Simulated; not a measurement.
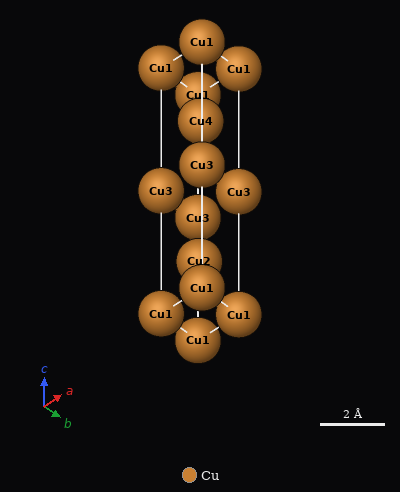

Fig. 1: The input geometry (spheres-only view of the cell of the calculation, seen at an oblique angle; atoms are numbered from 1 in the order of the input).

## Cu: single-point calculation

The run: single-point calculation of Cu (P6₃/mmc, 4 atoms in the cell). Method and program: DFT, PBEsol, plane waves, PAW, no spin polarisation.

The structure derives from a Materials Project entry. Figures and captions count atoms from 1; the log counts them from 0 in places.

The input
```yaml
crystal:
  lattice:
    - [2.4442044749, 0.0, 0.0]
    - [-1.2221022374, 2.1167431673, 0.0]
    - [0.0, 0.0, 8.4072584786]
  atoms:
    - { symbol: Cu, position: [0.0, 0.0, 0.0] }
    - { symbol: Cu, position: [0.3333333333, 0.6666666667, 0.25] }
    - { symbol: Cu, position: [0.0, 0.0, 0.5] }
    - { symbol: Cu, position: [0.6666666667, 0.3333333333, 0.75] }
basis:
  ecutwfc: 420
kpoints:
  mp_grid: { grid: [24, 24, 6], shift: [0.5, 0.5, 0.5] }
hamiltonian:
  xc: pbesol
scf:
  occupations: { method: gaussian, width: 0.1 }
output:
  forces: true
  eigenvalues: true
  stress: true
```

Launch command:
```bash
dft run input.yaml --threads 1 --pin off --max-ram 2560MiB --backend cpu --events-out ev --progress --plain --runs-dir out
```

What the program printed
```
Warning: crystal.symmetry: narrowed to the stabiliser of the k-point mesh — unitary ops 24 → 8; excluded 16 operations that carry a point of the 24×24×6 mesh (shift [0.5, 0.5, 0.5]) off the mesh (the run samples exactly the mesh kpoints.mp_grid names, as under crystal.symmetry.detect: false, and its converged state has the mesh's symmetry, not the crystal's; ε∞, the Born charges and the force constants of a linear response (`dielectric:` by the response, `phonons.method: dfpt`) are averaged over those of the crystal's operations that the state keeps within a tolerance, where `mesh_tensors`, `unaveraged_element` or `gamma_mean_max_change_ev_ang2` stands beside them; a row that `dielectric.field_direction` solves alone is averaged likewise, with nothing beside; a Γ-centred mesh of equal divisions is mapped onto itself by every operation and keeps the whole group, as does a half-shifted one under kpoints.further_shifts: images)
Engine: dft, x86_64-unknown-linux-gnu
Pseudopotentials: kind: paw
Pseudopotential: Cu, paw, valence charge 19, recommended cutoff 420 eV (normal), Cu.paw
Functional definition: PBEsol
  exchange = pbesol_x
  correlation = pbesol_c
Crystal: 4 atoms, lattice volume = 43.497 Å³
Basis set: ecut = 420 eV, 827 PW (Γ), exchange–correlation on 36×36×120 points (8 copies of the dense FFT grid, shifted against one another)
Bands: 46, of which v1, the nominal top of the filled ones, is band 38 counted from 1 (37 counted from 0)
Symmetry: 8 space group operations
k-points: 468 of 3456
Non-local potential: Cu, projectors of the file, l = 0: 3, l = 1: 2, l = 2: 3, l = 3: 1
PAW form: soft (Blöchl's): semilocal exchange-correlation on the pseudo side does not see the compensation charge
PAW frozen core: Cu, regenerated for the run's functional, and the local potential with it (the file was generated under x = pbe(κ = 0.804, μ = 0.2195149727645171), c = pbe(β = 0.06672455060314922))
PAW one-centre angular grid: Cu, 590 points (default); XC on 64 Gauss nodes
Initial density: superposition of atomic densities (neutral atoms: chi_scale 0, normalization atom), corrected by the library's trained network
Initial wavefunctions: pseudopotential atomic-orbital guess
Functional: x = pbesol(κ = 0.804, μ = 0.12345679012345678), c = pbesol(β = 0.046)
SCF iter   1: F=—  HF=-26355.012053 eV  |F-HF|=—  |Δ(HF+E_count)|=         —  Δρ=2.14e-2  dr2=1.01e-1  ethr=1.77e-3  ⟨swp⟩=5.2  Hψ=67371  notcnv=0  defer=634
preconditioner: auto → Kerker (q_TF=auto, 2.994 Å⁻¹)  [metal: Δε(μ)=0.004 eV  Ē_g=11.459 eV  σ=0.100 eV  W_gap=0.02  n_scr=14 (ndim 8)  ℏωp=37.3 eV  f_vac=0.000  D(μ)=1.22/eV (n_scr^D=6)]
SCF iter   2: F=—  HF=-26354.989936 eV  |F-HF|=—  |Δ(HF+E_count)|=   2.21e-2  Δρ=2.45e-3  dr2=1.64e-3  ethr=1.33e-4  ⟨swp⟩=2.0  Hψ=36758  notcnv=0  defer=1225
SCF iter   3: F=—  HF=-26354.988973 eV  |F-HF|=—  |Δ(HF+E_count)|=   9.63e-4  Δρ=2.46e-3  dr2=1.69e-3  ethr=2.16e-6  ⟨swp⟩=2.1  Hψ=30177  notcnv=0  defer=1225
SCF iter   4: F=—  HF=-26354.988344 eV  |F-HF|=—  |Δ(HF+E_count)|=   6.29e-4  Δρ=2.43e-4  dr2=1.57e-5  ethr=2.16e-6  ⟨swp⟩=2.4  Hψ=28153  notcnv=0  defer=1225
SCF iter   5: F=—  HF=-26354.988406 eV  |F-HF|=—  |Δ(HF+E_count)|=   6.24e-5  Δρ=5.60e-5  dr2=2.43e-6  ethr=2.07e-8  ⟨swp⟩=2.0  Hψ=38119  notcnv=0  defer=1225
SCF iter   6: F=—  HF=-26354.988406 eV  |F-HF|=—  |Δ(HF+E_count)|=   4.53e-7  Δρ=1.94e-5  dr2=4.66e-7  ethr=3.20e-9  ⟨swp⟩=2.3  Hψ=27727  notcnv=0  defer=1225
SCF iter   7: F=-26354.988405 eV  HF=-26354.988405 eV  |F-HF|=1.61e-7  |Δ(HF+E_count)|=   8.02e-8  Δρ=2.09e-5  dr2=9.65e-8  ethr=1.32e-10  ⟨swp⟩=8.0  Hψ=98608  notcnv=0
SCF 1 converged in 7 iterations: F = -26354.988405 eV  dr2 = 9.65e-8
  greatest PAW one-centre occupation: 1.000 electrons in one spin orbital (limit 2), on the Cu atom at site 2 (counted from 0), in its partial waves of l = 0
SCF converged after 7 iterations
Free energy (F): -26354.988405 eV
Harris-Foulkes:  -26354.988405 eV  (|F-HF|=1.61e-7)
Internal energy: -26354.982760 eV  (E = F + TS)
E sigma→0 (E₀):  -26354.985583 eV
Entropy (-TS):   -0.005645 eV (-1.411 meV/atom)
Fermi energy:    18.460102 eV
--- Per-component energies (eV) ---
  E_band       = -1322.267098
  E_kinetic    = 1205.143042
  E_local      = -15595.364478  (includes V_loc(G=0)·N_el)
  E_nonlocal   = 1562.796778
  E_hartree    = 6880.557276
  E_xc         = -359.273685
  E_vxc        = -465.780833  (∫ρ·V_xc dr)
  E_paw        = -6501.335953  (= ΣΔE_a)
  E_vpaw       = -1790.175562  (= ΣTr[D̂ρ^β])
  E_aug_tail   = 0.000932  (compensation charges beyond the density's cutoff)
  E_ewald      = -13548.331482
  E_core_change = 0.824809  (= ΣΔE_core)
  E_smearing   = -0.005645  (= −TS)
  E_closure    = -0.000000  (closes the sum)
  Σ components = -26354.988405   (vs F -26354.988405, Δ=0.00e0)
--- Forces (eV/Å), atoms counted from 1 ---
  atom   1  Cu     0.00000000     0.00000000     0.00000000
  atom   2  Cu    -0.00168332     0.00097187     0.00000000
  atom   3  Cu     0.00000000     0.00000000     0.00000000
  atom   4  Cu     0.00168332    -0.00097187     0.00000000
  max |Σ_I F_I| component: 6.31e-30 eV/Å
--- Stress (GPa, compression-positive) ---
       11.624867       0.285168       0.000000
        0.285168      11.954150       0.000000
        0.000000       0.000000       0.336391
  P = ⅓ Tr σ = 7.9718 GPa (79.718 kbar)
--- Band table (eV; the first three rows and the last of 468) ---
  k-point 0: bands = ["-94.0319", "-94.0274", "-94.0187", "-94.0141", "-51.5860", "-51.5326", "-51.5147", "-51.4935", "-51.4917", "-51.4889", "-51.4868", "-51.4799", "-51.4775", "-51.4752", "-51.4732", "-51.4602", "8.3985", "10.1596", "10.7793", "12.7260", "14.7269", "14.7353", "14.9565", "15.1523", "15.1817", "15.1856", "15.2142", "15.3100", "15.3372", "15.3583", "15.3768", "16.0078", "16.0256", "16.1916", "16.2954", "16.3040", "16.4241", "16.4411", "16.7036", "17.1178", "22.0026", "29.2466", "31.2122", "40.5442", "40.7825", "41.1823"]
  k-point 1: bands = ["-94.0314", "-94.0282", "-94.0178", "-94.0146", "-51.5817", "-51.5480", "-51.4995", "-51.4931", "-51.4912", "-51.4897", "-51.4876", "-51.4791", "-51.4766", "-51.4756", "-51.4739", "-51.4643", "8.5229", "9.6007", "11.4095", "12.6239", "14.7706", "14.8191", "14.9309", "15.1679", "15.1939", "15.1982", "15.2244", "15.2937", "15.3241", "15.3391", "15.3586", "15.9073", "16.0544", "16.0553", "16.2323", "16.2367", "16.4893", "16.5219", "16.6775", "16.9081", "22.7968", "27.3809", "33.2560", "39.4620", "40.6164", "41.1251"]
  k-point 2: bands = ["-94.0305", "-94.0294", "-94.0166", "-94.0154", "-51.5736", "-51.5620", "-51.4922", "-51.4910", "-51.4904", "-51.4895", "-51.4849", "-51.4778", "-51.4766", "-51.4760", "-51.4749", "-51.4713", "8.7691", "9.1316", "11.9720", "12.3847", "14.8283", "14.8855", "15.0381", "15.1955", "15.2001", "15.2179", "15.2313", "15.2808", "15.3117", "15.3157", "15.3319", "15.4689", "16.1006", "16.1041", "16.1654", "16.1657", "16.5627", "16.6198", "16.6295", "16.7388", "24.0822", "25.6435", "35.3537", "37.4645", "40.7535", "40.9383"]
  k-point 467: bands = ["-94.0106", "-94.0104", "-94.0013", "-94.0011", "-51.6330", "-51.6328", "-51.6194", "-51.6192", "-51.5263", "-51.5242", "-51.5185", "-51.5140", "-51.5059", "-51.5037", "-51.4892", "-51.4852", "13.0370", "13.0967", "13.2205", "13.2819", "13.7334", "13.7450", "14.6361", "14.6997", "15.4377", "15.5571", "15.6295", "15.7600", "15.9739", "16.2032", "16.4273", "16.5739", "16.8651", "16.8723", "16.9268", "16.9320", "18.2331", "18.4573", "19.8772", "20.1583", "23.7985", "23.9729", "25.8261", "26.1953", "30.6117", "31.2199"]
```

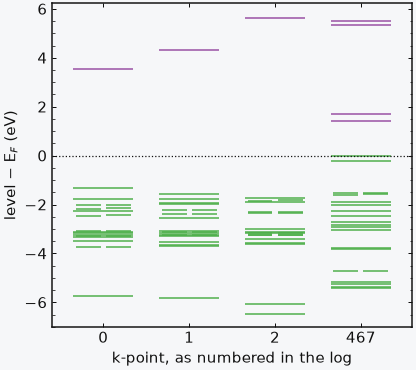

Fig. 2: Kohn–Sham levels near the Fermi level (dotted) at the few k-points that the log prints; levels within 0.02 eV of each other stand side by side. The system is metallic on the full mesh.

Summary

- outcome: converged
- space group (tolerance 0.01 Å): P6₃/mmc (194)
- electrons treated: 76
- free energy: −26354.9884 eV
- Fermi energy: 18.460 eV
- gap on the k-point mesh: none (metallic)
- pressure: 7.97 GPa
- largest force (length of the vector): 0.002 eV/Å
- hardware: 1 thread of Intel Xeon @ 2.70GHz, 189 GiB of memory available, shared host
- wall time: 38 s
- peak memory: 0.87 GiB

Remarks

Settings chosen away from the usual ones: kpoints.mp_grid.shift set to [0.5, 0.5, 0.5]. The program warns: the k-point mesh lowers the symmetry that the run can use.
